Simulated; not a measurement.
**Charge state +1 of H_i (bond centre, by N) in GaN (F-43m)**

How does the lattice of GaN (F-43m) respond to H_i (bond centre, by N) at charge +1, and which states lie at the filling edge? The model is a cell of 54 host atoms with 1 H put in.

Program: an electronic-structure code. Level of theory: plane-wave PAW DFT, r2SCAN; relaxation and single points of a defect supercell at fixed charge in a uniform background. Results are calculated unless marked as measured.

## 1. The starting structure

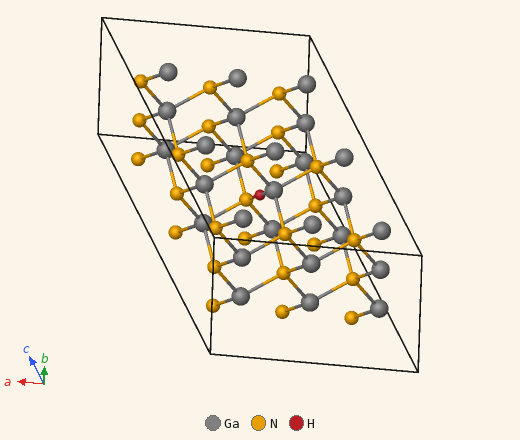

Start, viewed from a free direction; gallium grey, nitrogen orange, hydrogen red.

The cell holds 55 atoms: 27 Ga, 27 N and 1 H. Its edges and angles: a = 9.542 Å, b = 9.542 Å, c = 9.542 Å, α = 60.0°, β = 60.0°, γ = 60.0°. It derives from GaN (space group F-43m). Nearest the centre at fractional (0.375, 0.542, 0.375): H55 at 0.00 Å, Ga33 at 0.97 Å, N28 at 0.97 Å, N34 at 2.45 Å, N16 at 2.45 Å, N32 at 2.45 Å, Ga45 at 2.45 Å, Ga29 at 2.45 Å. The cell carries charge +1.

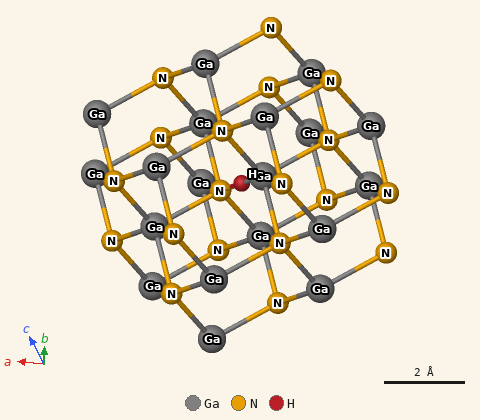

The atoms within 5 Å of the centre.

Structure file:

```xyz
55
Lattice="0.0000 6.7472 6.7472 6.7472 0.0000 6.7472 6.7472 6.7472 0.0000" Properties=species:S:1:pos:R:3 pbc="T T T"
Ga    0.0000    0.0000    0.0000
N     1.1245    1.1245    1.1245
Ga    2.2491    2.2491    0.0000
N     3.3736    3.3736    1.1245
Ga    4.4981    4.4981    0.0000
N     5.6227    5.6227    1.1245
Ga    2.2491    0.0000    2.2491
N     3.3736    1.1245    3.3736
Ga    4.4981    2.2491    2.2491
N     5.6227    3.3736    3.3736
Ga    6.7472    4.4981    2.2491
N     7.8717    5.6227    3.3736
Ga    4.4981    0.0000    4.4981
N     5.6227    1.1245    5.6227
Ga    6.7472    2.2491    4.4981
N     7.8717    3.3736    5.6227
Ga    8.9962    4.4981    4.4981
N    10.1208    5.6227    5.6227
Ga    0.0000    2.2491    2.2491
N     1.1245    3.3736    3.3736
Ga    2.2491    4.4981    2.2491
N     3.3736    5.6227    3.3736
Ga    4.4981    6.7472    2.2491
N     5.6227    7.8717    3.3736
Ga    2.2491    2.2491    4.4981
N     3.3736    3.3736    5.6227
Ga    4.4981    4.4981    4.4981
N     5.6227    5.6227    5.6227
Ga    6.7472    6.7472    4.4981
N     7.8717    7.8717    5.6227
Ga    4.4981    2.2491    6.7472
N     5.6227    3.3736    7.8717
Ga    6.7472    4.4981    6.7472
N     7.8717    5.6227    7.8717
Ga    8.9962    6.7472    6.7472
N    10.1208    7.8717    7.8717
Ga    0.0000    4.4981    4.4981
N     1.1245    5.6227    5.6227
Ga    2.2491    6.7472    4.4981
N     3.3736    7.8717    5.6227
Ga    4.4981    8.9962    4.4981
N     5.6227   10.1208    5.6227
Ga    2.2491    4.4981    6.7472
N     3.3736    5.6227    7.8717
Ga    4.4981    6.7472    6.7472
N     5.6227    7.8717    7.8717
Ga    6.7472    8.9962    6.7472
N     7.8717   10.1208    7.8717
Ga    4.4981    4.4981    8.9962
N     5.6227    5.6227   10.1208
Ga    6.7472    6.7472    8.9962
N     7.8717    7.8717   10.1208
Ga    8.9962    8.9962    8.9962
N    10.1208   10.1208   10.1208
H     6.1849    5.0604    6.1849
```

Known beforehand: the electronic dielectric constant, 6.01, and the static one, 10.56, computed on the host (DFPT, PBEsol, on the r2SCAN cell), and a cell off the functional's own equilibrium shifts the ionic part.

The cell's shortest repeat is 9.5 Å.

## 2. Relaxing the atoms, r2SCAN

Each atom starts 0.05 Å or so off its site in a random direction: a symmetric start keeps its symmetry, and would miss off-centre moves and Jahn–Teller distortions. Forces are taken on a 2×2×2 shifted mesh. The cell holds 1 electron fewer than the neutral one, with a uniform background that keeps it neutral on the whole.

qp1.relax/input.yaml reads:

```yaml
crystal:
  lattice:
    - [0.0, 2.2490604, 2.2490604]
    - [2.2490604, 0.0, 2.2490604]
    - [2.2490604, 2.2490604, 0.0]
  atoms:
    - { symbol: Ga, position: [0.0, 0.0, 0.0] }
    - { symbol: "N", position: [0.25, 0.25, 0.25] }
  supercell: [3, 3, 3]
  defects: [{ interstitial: { symbol: H, position: [0.375, 0.541667, 0.375] } }]
total_charge: 1
basis:
  ecutwfc: 500
  xc_grid: 2
hamiltonian:
  xc: r2scan
kpoints:
  mp_grid: { grid: [2, 2, 2], shift: [0.5, 0.5, 0.5] }
scf:
  occupations: { method: fixed }
  max_iter: 80
output:
  forces: true
  charged_corrections: { epsilon: 6.01, static_epsilon: 10.56 }
relax:
  f_tol: 0.02
  max_steps: 80
  random_displacement: { amplitude: 0.05, seed: 4797 }
checkpoint:
  write: "../qp1.relax.run"
  compress: false
  write_wavefunctions: true
  write_every: 100000
```

Started as:

```console
$ dft run input.yaml --threads 4 --pin off --max-ram 7536MiB --backend cpu --events-out ev --progress --plain --runs-dir out
```

Numbers of over 12 decimals in the logs are rounded to 6 here.

What it wrote:

```text
[... repeated set-up lines and file paths are left out, and long positions are rounded to six places ...]
Engine: dft, aarch64-unknown-linux-gnu
Pseudopotentials: kind: paw
Pseudopotential: Ga, paw, valence charge 13, recommended cutoff 500 eV (meta_gga), Ga.paw
Pseudopotential: N, paw, valence charge 5, recommended cutoff 500 eV (meta_gga), N.paw
Pseudopotential: H, paw, valence charge 1, recommended cutoff 500 eV (meta_gga), H.paw
Functional definition: r2SCAN
  parameter k0 = 0.174
  parameter k1 = 0.065
  parameter a1 = 4.9479
  exchange = r2scan_x(k0 = k0, k1 = k1, a1 = a1)
  correlation = r2scan_c
Crystal: 55 atoms, lattice volume = 614.323 Å³
Basis set: ecut = 500 eV, 15593 PW (Γ), exchange–correlation on 144×144×144 points (8 copies of the dense FFT grid, shifted against one another)
Bands: 298, of which v1, the nominal top of the filled ones, is band 243 counted from 1 (242 counted from 0)
Symmetry: 1 space group operations
k-points: 4 of 8 (time reversal used)
Non-local potential: Ga, projectors of the file, l = 0: 2, l = 1: 2, l = 2: 3, l = 3: 1
Non-local potential: N, projectors of the file, l = 0: 2, l = 1: 2, l = 2: 1
Non-local potential: H, projectors of the file, l = 0: 2, l = 1: 1
PAW form: soft (Blöchl's): semilocal exchange-correlation on the pseudo side does not see the compensation charge
PAW frozen core: Ga, regenerated for the run's functional (the file was generated under x = pbe(κ = 0.804, μ = 0.219515), c = pbe(β = 0.066725))
PAW frozen core: N, regenerated for the run's functional (the file was generated under x = pbe(κ = 0.804, μ = 0.219515), c = pbe(β = 0.066725))
PAW one-centre angular grid: Ga, 590 points (default); XC on 160 Gauss nodes
PAW one-centre angular grid: N, 302 points (default); XC on 160 Gauss nodes
PAW one-centre angular grid: H, 302 points (default); XC on 160 Gauss nodes
Initial density: superposition of atomic densities (neutral atoms scaled as one to the charged cell's electrons: chi_scale 0, normalization atom), corrected by the library's trained network
Initial wavefunctions: pseudopotential atomic-orbital guess
Functional: x = r2scan, c = r2scan; τ floored in thin density (d = 2e-4 eV/Å³)
SCF iter   1: F=—  HF=-112776.216673 eV  |F-HF|=—  |Δ(HF+E_count)|=         —  Δρ=2.31e-2  dr2=1.93e0  dr2_τ=2.60e0  ethr=1.77e-3  ⟨swp⟩=5.0  Hψ=4097  notcnv=0  defer=210
preconditioner: auto → Resta (q_TF=auto, 2.624 Å⁻¹)  ε∞=4.4  [insulator: Δε(μ)=2.740 eV  Ē_g=17.870 eV  n_scr=168 (ndim 8)  ℏωp=33.0 eV  f_vac=0.001  ε∞_Penn≈4.4]
SCF iter   2: F=—  HF=-112776.493948 eV  |F-HF|=—  |Δ(HF+E_count)|=   2.77e-1  Δρ=8.92e-3  dr2=3.17e-1  dr2_τ=1.69e-2  ethr=3.98e-4  ⟨swp⟩=2.2  Hψ=2282  notcnv=0  defer=209
SCF iter   3: F=—  HF=-112776.398756 eV  |F-HF|=—  |Δ(HF+E_count)|=   9.52e-2  Δρ=4.87e-3  dr2=8.28e-2  dr2_τ=2.24e-3  ethr=6.53e-5  ⟨swp⟩=2.8  Hψ=1978  notcnv=0  defer=212
SCF iter   4: F=—  HF=-112776.375941 eV  |F-HF|=—  |Δ(HF+E_count)|=   2.28e-2  Δρ=8.19e-4  dr2=3.77e-3  dr2_τ=4.73e-4  ethr=1.70e-5  ⟨swp⟩=3.0  Hψ=1982  notcnv=0  defer=212
SCF iter   5: F=—  HF=-112776.377319 eV  |F-HF|=—  |Δ(HF+E_count)|=   1.38e-3  Δρ=3.87e-4  dr2=8.05e-4  dr2_τ=8.22e-5  ethr=7.76e-7  ⟨swp⟩=2.0  Hψ=2172  notcnv=0  defer=212
SCF iter   6: F=—  HF=-112776.377494 eV  |F-HF|=—  |Δ(HF+E_count)|=   1.76e-4  Δρ=1.16e-4  dr2=6.75e-5  dr2_τ=1.30e-5  ethr=1.66e-7  ⟨swp⟩=2.0  Hψ=1971  notcnv=0  defer=212
SCF iter   7: F=-112776.377482 eV  HF=-112776.377484 eV  |F-HF|=1.74e-6  |Δ(HF+E_count)|=   1.07e-5  Δρ=3.98e-5  dr2=8.43e-6  dr2_τ=8.47e-7  ethr=2.06e-9  ⟨swp⟩=5.0  Hψ=4776  notcnv=0
SCF 1 converged in 7 iterations: F = -112776.377482 eV  dr2 = 8.43e-6
  greatest PAW one-centre occupation: 0.995 electrons in one spin orbital (limit 2), on the Ga atom at site 32 (counted from 0), in its partial waves of l = 2
relax step   1: F+E_penalty+E_count = -112776.37748196 eV  Δ(F+E_penalty+E_count) = +0.000e0 eV  max|allowed force component| = 2.719e1 eV/Å  Δτ_max = 0.0000 Å  (7 SCF iters, dr2 threshold 1.00e-5 eV, accepted)
[... the SCF cycles and remarks between the steps are left out from here to the last step ...]
relax step   2: F+E_penalty+E_count = -112783.71980273 eV  Δ(F+E_penalty+E_count) = -7.342e0 eV  max|allowed force component| = 1.079e1 eV/Å  Δτ_max = 0.1381 Å  (6 SCF iters, dr2 threshold 1.00e-4 eV, accepted)
relax step   3: F+E_penalty+E_count = -112786.39331095 eV  Δ(F+E_penalty+E_count) = -2.674e0 eV  max|allowed force component| = 4.219e0 eV/Å  Δτ_max = 0.1643 Å  (6 SCF iters, dr2 threshold 1.00e-4 eV, accepted)
relax step   4: F+E_penalty+E_count = -112787.42966847 eV  Δ(F+E_penalty+E_count) = -1.036e0 eV  max|allowed force component| = 7.082e-1 eV/Å  Δτ_max = 0.1898 Å  (6 SCF iters, dr2 threshold 1.00e-4 eV, accepted)
relax step   5: F+E_penalty+E_count = -112787.49842405 eV  Δ(F+E_penalty+E_count) = -6.876e-2 eV  max|allowed force component| = 2.555e-1 eV/Å  Δτ_max = 0.0722 Å  (5 SCF iters, dr2 threshold 3.13e-5 eV, accepted)
relax step   6: F+E_penalty+E_count = -112787.50961718 eV  Δ(F+E_penalty+E_count) = -1.119e-2 eV  max|allowed force component| = 1.035e-1 eV/Å  Δτ_max = 0.2000 Å  (6 SCF iters, dr2 threshold 4.08e-6 eV, accepted)
relax step   7: F+E_penalty+E_count = -112787.51621907 eV  Δ(F+E_penalty+E_count) = -6.602e-3 eV  max|allowed force component| = 1.340e-1 eV/Å  Δτ_max = 0.0644 Å  (6 SCF iters, dr2 threshold 1.39e-6 eV, accepted)
relax step   8: F+E_penalty+E_count = -112787.52093396 eV  Δ(F+E_penalty+E_count) = -4.715e-3 eV  max|allowed force component| = 5.507e-1 eV/Å  Δτ_max = 0.1964 Å  (7 SCF iters, dr2 threshold 2.94e-6 eV, accepted)
relax step   9: F+E_penalty+E_count = -112787.55066016 eV  Δ(F+E_penalty+E_count) = -2.973e-2 eV  max|allowed force component| = 2.518e-1 eV/Å  Δτ_max = 0.2000 Å  (5 SCF iters, dr2 threshold 1.00e-4 eV, accepted)
relax step  10: F+E_penalty+E_count = -112787.56129744 eV  Δ(F+E_penalty+E_count) = -1.064e-2 eV  max|allowed force component| = 2.400e-1 eV/Å  Δτ_max = 0.0913 Å  (5 SCF iters, dr2 threshold 1.33e-5 eV, accepted)
relax step  11: F+E_penalty+E_count = -112787.57164741 eV  Δ(F+E_penalty+E_count) = -1.035e-2 eV  max|allowed force component| = 8.283e-1 eV/Å  Δτ_max = 0.1999 Å  (6 SCF iters, dr2 threshold 1.20e-5 eV, accepted)
relax step  12: F+E_penalty+E_count = -112787.62685320 eV  Δ(F+E_penalty+E_count) = -5.521e-2 eV  max|allowed force component| = 1.598e-1 eV/Å  Δτ_max = 0.2000 Å  (5 SCF iters, dr2 threshold 1.00e-4 eV, accepted)
relax step  13: F+E_penalty+E_count = -112787.63134565 eV  Δ(F+E_penalty+E_count) = -4.492e-3 eV  max|allowed force component| = 2.004e-2 eV/Å  Δτ_max = 0.0208 Å  (6 SCF iters, dr2 threshold 1.60e-6 eV, accepted)
SCF iter   1: F=—  HF=-112787.631539 eV  |F-HF|=—  |Δ(HF+E_count)|=         —  Δρ=3.38e-4  dr2=3.82e-4  dr2_τ=8.64e-4  ethr=8.29e-7  ⟨swp⟩=4.0  Hψ=2680  notcnv=0  defer=212
SCF iter   2: F=—  HF=-112787.631741 eV  |F-HF|=—  |Δ(HF+E_count)|=   2.02e-4  Δρ=1.76e-4  dr2=9.03e-5  dr2_τ=3.58e-6  ethr=7.85e-8  ⟨swp⟩=2.0  Hψ=2210  notcnv=0  defer=210
SCF iter   3: F=—  HF=-112787.631562 eV  |F-HF|=—  |Δ(HF+E_count)|=   1.79e-4  Δρ=2.53e-5  dr2=3.09e-6  dr2_τ=2.31e-7  ethr=1.86e-8  ⟨swp⟩=3.0  Hψ=1938  notcnv=0  defer=202
SCF iter   4: F=—  HF=-112787.631563 eV  |F-HF|=—  |Δ(HF+E_count)|=   1.24e-6  Δρ=1.11e-5  dr2=5.02e-7  dr2_τ=5.79e-8  ethr=6.36e-10  ⟨swp⟩=2.2  Hψ=1963  notcnv=0  defer=203
SCF iter   5: F=-112787.631563 eV  HF=-112787.631563 eV  |F-HF|=6.33e-8  |Δ(HF+E_count)|=  1.16e-10  Δρ=4.24e-6  dr2=8.75e-8  dr2_τ=7.03e-9  ethr=2.06e-11  ⟨swp⟩=5.0  Hψ=4796  notcnv=0
SCF 14 converged in 5 iterations: F = -112787.631563 eV  dr2 = 8.75e-8
relax step  14: F+E_penalty+E_count = -112787.63156300 eV  Δ(F+E_penalty+E_count) = -2.174e-4 eV  max|allowed force component| = 3.836e-3 eV/Å  Δτ_max = 0.0071 Å  (5 SCF iters, accepted)
NSCF: frozen V_eff on 4 k-points
the band table was solved once a step of the walk had ended and its energy, with any forces and stress, was formed, with the checks that follow a solve (4833 applications of the Hamiltonian). They found nothing against the state; [...]
iter 1 solved again at ethr=1.80e-11 eV; its pass at ethr=3.10e-3 eV (dr2=8.75e-8 eV) is discarded
SCF iter   1: F=—  HF=-112787.631563 eV  |F-HF|=—  |Δ(HF+E_count)|=         —  Δρ=4.24e-6  dr2=8.75e-8  dr2_τ=7.03e-9  ethr=1.80e-11  ⟨swp⟩=1.0  Hψ=3312  notcnv=0
SCF iter   2: F=-112787.631563 eV  HF=-112787.631563 eV  |F-HF|=7.06e-9  |Δ(HF+E_count)|=   1.45e-8  Δρ=2.30e-6  dr2=2.78e-8  dr2_τ=1.23e-9  ethr=1.80e-11  ⟨swp⟩=4.0  Hψ=3887  notcnv=0
SCF 15 converged in 2 iterations: F = -112787.631563 eV  dr2 = 2.78e-8
NSCF: frozen V_eff on 4 k-points
the band table was solved once a step of the walk had ended and its energy, with any forces and stress, was formed, with the checks that follow a solve (3636 applications of the Hamiltonian). They found nothing against the state; [...]
SCF converged after 2 iterations
Free energy (F): -112787.631563 eV
Harris-Foulkes:  -112787.631563 eV  (|F-HF|=7.06e-9)
Internal energy: -112787.631563 eV  (E = F + TS)
E sigma→0 (E₀):  -112787.631563 eV
Fermi energy:    9.405030 eV
--- Per-component energies (eV) ---
  E_band       = -401.855531
  E_kinetic    = 6676.031907
  E_local      = -52620.932612  (includes V_loc(G=0)·N_el)
  E_nonlocal   = 12861.990203
  E_hartree    = 24279.026038
  E_xc         = -3288.187696
  E_vxc        = -3878.571304  (∫ρ·V_xc dr)
  E_paw        = -57705.684555  (= ΣΔE_a)
  E_vpaw       = -12210.297588  (= ΣTr[D̂ρ^β])
  E_aug_tail   = -0.001044  (compensation charges beyond the density's cutoff)
  E_vtau       = 211.874050  (kinetic-family band-sum trace: ∫τ·v_τ [+ j·A + Jᵃ·Aᵃ] dr)
  E_ewald      = -42971.442674
  E_core_change = -18.431130  (= ΣΔE_core)
  E_smearing   = -0.000000  (= −TS)
  E_closure    = -0.000000  (closes the sum)
  E_deformation_potential = 18.118903  (in the stress; not in F)
  Σ components = -112787.631563   (vs F -112787.631563, Δ=0.00e0)
--- Forces (eV/Å), atoms counted from 1 ---
  atom   1  Ga     0.00008354     0.00032020     0.00005636
  atom   2  N     -0.00013904    -0.00010038    -0.00011744
  [... 13 atoms left out ...]
  atom  16  N     -0.00025702     0.00050879     0.00023951
  [... 10 atoms left out ...]
  atom  27  Ga    -0.00146145    -0.00192353    -0.00148335
  atom  28  N      0.00055520     0.00019490     0.00063956
  atom  29  Ga    -0.00032804    -0.00016626    -0.00029320
  [... 2 atoms left out ...]
  atom  32  N      0.00021564     0.00048482    -0.00024685
  atom  33  Ga    -0.00039745     0.00011192    -0.00045420
  atom  34  N      0.00371191    -0.00130465     0.00370554
  [... 10 atoms left out ...]
  atom  45  Ga    -0.00037298    -0.00013502    -0.00031706
  [... 5 atoms left out ...]
  atom  51  Ga    -0.00031932    -0.00033540    -0.00049101
  [... 3 atoms left out ...]
  atom  55  H      0.00041366     0.00113145     0.00032047
  max |Σ_I F_I| component: 7.12e-3 eV/Å
--- Charged-cell corrections in eV (Makov–Payne, q = +1.000 e, ε = 10.560) ---
  F (periodic)     = -112787.631563  (uncorrected; the corrections below are reported, never added to it)
  E_corr1          = +0.231650  (monopole, q²α_M/2εL)
  F Makov-Payne    = -112787.399913  (F + E_corr1; no measured alignment; for a localised charge, not one spread in a band: unchecked)
  no potential alignment in this run, which stands beside a crystal: run the host's input off dft write-host-input, and read the two finished runs by dft place-levels (neither reads a slab, a wire or a sheet, whose cell leaves a vacuum)
--- Band table (eV) ---
  k-point 0: bands = ["-8.0751", "-7.1386", "-6.7388", "-6.5920", [... 290 left out ...] "18.8713", "18.9607", "19.5591", "20.1631"]
  k-point 1: bands = ["-8.0656", "-6.9959", "-6.8494", "-6.7059", [... 290 left out ...] "18.5348", "19.0466", "19.2450", "19.4602"]
  [... further k-points left out ...]
--- Relaxed structure (14 steps of the walk, 14 accepted, 0 SCFs on fresh bases) ---
  F+E_penalty+E_count = -112787.63156300 eV   max|allowed force component| = 3.836e-3 eV/Å
  atoms:
    - { symbol: Ga, position: [-0.001322, 0.000801, -0.001208] }
    - { symbol: N, position: [0.082197, 0.084315, 0.082312] }
    [... 13 atoms left out ...]
    - { symbol: N, position: [0.078780, 0.752132, 0.415790] }
    [... 10 atoms left out ...]
    - { symbol: Ga, position: [0.329572, 0.331712, 0.329685] }
    - { symbol: N, position: [0.421825, 0.423942, 0.421941] }
    - { symbol: Ga, position: [0.322823, 0.324945, 0.683324] }
    [... 2 atoms left out ...]
    - { symbol: N, position: [0.415675, 0.752132, 0.078895] }
    - { symbol: Ga, position: [0.322797, 0.685367, 0.322912] }
    - { symbol: N, position: [0.414510, 0.751076, 0.414625] }
    [... 10 atoms left out ...]
    - { symbol: Ga, position: [0.683210, 0.324943, 0.322937] }
    [... 5 atoms left out ...]
    - { symbol: Ga, position: [0.665881, 0.668011, 0.330116] }
    [... 3 atoms left out ...]
    - { symbol: H, position: [0.465978, 0.468223, 0.466083] }
```

Elapsed: 12 min, on 4 threads of Arm Neoverse V1, shared host; peak memory 5.2 GiB.

Relaxation path:

| step | energy less that of the first step (eV) | largest force component (eV/Å) |
| --- | --- | --- |
| 1 | 0.0000 | 27.1902 |
| 2 | -7.3423 | 10.7928 |
| 3 | -10.0158 | 4.2195 |
| 4 | -11.0522 | 0.7082 |
| 5 | -11.1209 | 0.2555 |
| 6 | -11.1321 | 0.1035 |
| 7 | -11.1387 | 0.1340 |
| 8 | -11.1435 | 0.5507 |
| 9 | -11.1732 | 0.2518 |
| 10 | -11.1838 | 0.2400 |
| 11 | -11.1942 | 0.8283 |
| 12 | -11.2494 | 0.1598 |
| 13 | -11.2539 | 0.0200 |
| 14 | -11.2541 | 0.0038 |

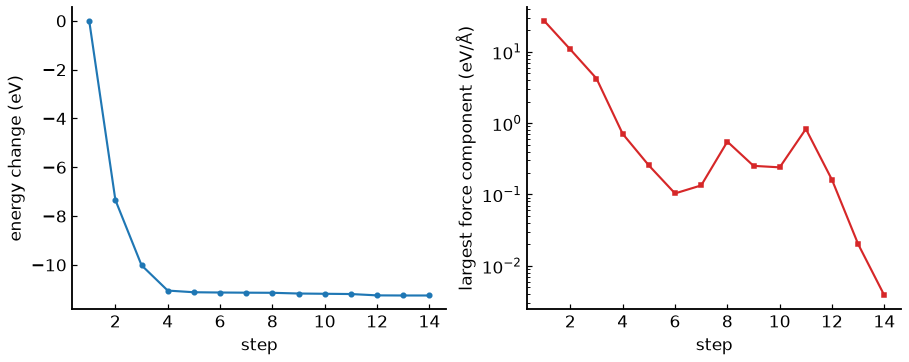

Energy and largest force along the relaxation.

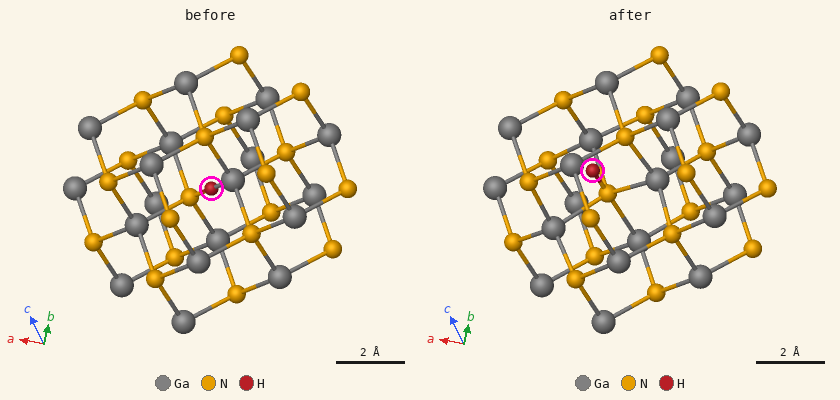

Before and after: the atoms that start within 5 Å of the centre. H55, which moves most, is ringed if it is among them.

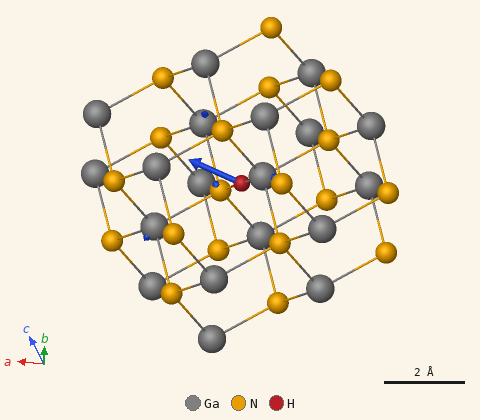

Displacements in the relaxation from the typed sites near the centre, scaled, the mean shift taken out; the longest in the cell stands for 1.23 Å.

The atoms that moved most (Å, from the sites as typed, ahead of the random displacement, the mean shift of all atoms taken out):

| atom | dx | dy | dz | length |
| --- | --- | --- | --- | --- |
| H55 | 0.120 | 1.223 | 0.120 | 1.235 |
| Ga33 | 0.057 | -0.147 | 0.057 | 0.167 |
| Ga45 | -0.126 | 0.036 | 0.057 | 0.143 |
| Ga29 | 0.057 | 0.036 | -0.126 | 0.143 |
| N28 | 0.085 | 0.065 | 0.085 | 0.137 |
| Ga27 | -0.035 | -0.055 | -0.035 | 0.074 |
| N16 | 0.009 | -0.042 | -0.015 | 0.045 |
| N32 | -0.015 | -0.042 | 0.009 | 0.045 |

The largest force component ends at 0.0038 eV/Å, within the tolerance of 0.02 eV/Å. The energy fell by 11.25 eV, counted from the randomly displaced start.

Neighbours of H55 at the end:

| atom | distance (Å) |
| --- | --- |
| N28 | 1.033 |
| Ga33 | 2.057 |
| Ga45 | 2.058 |
| Ga29 | 2.058 |
| N34 | 2.315 |
| N46 | 2.315 |
| N30 | 2.315 |
| Ga51 | 2.765 |
| Ga35 | 2.765 |
| Ga47 | 2.766 |

(Continued in part 2 of 2.)

[Logs are printed without paths, hosts, clocks, repeated set-up lines and the standing remarks that a program may print on its own settings, such as how far it seeks lower states.]

[Hosts, paths, dates, database ids (printed as entryN), source tags and the programs' standing remarks are cut or masked in the printed files.]

[A defect's name tells the site on which it was built; relaxed atoms can leave that site.]

[For some hosts the program warned that the k-mesh of the response run may be too coarse for force constants and the static dielectric constant; such warnings are not shown here.]
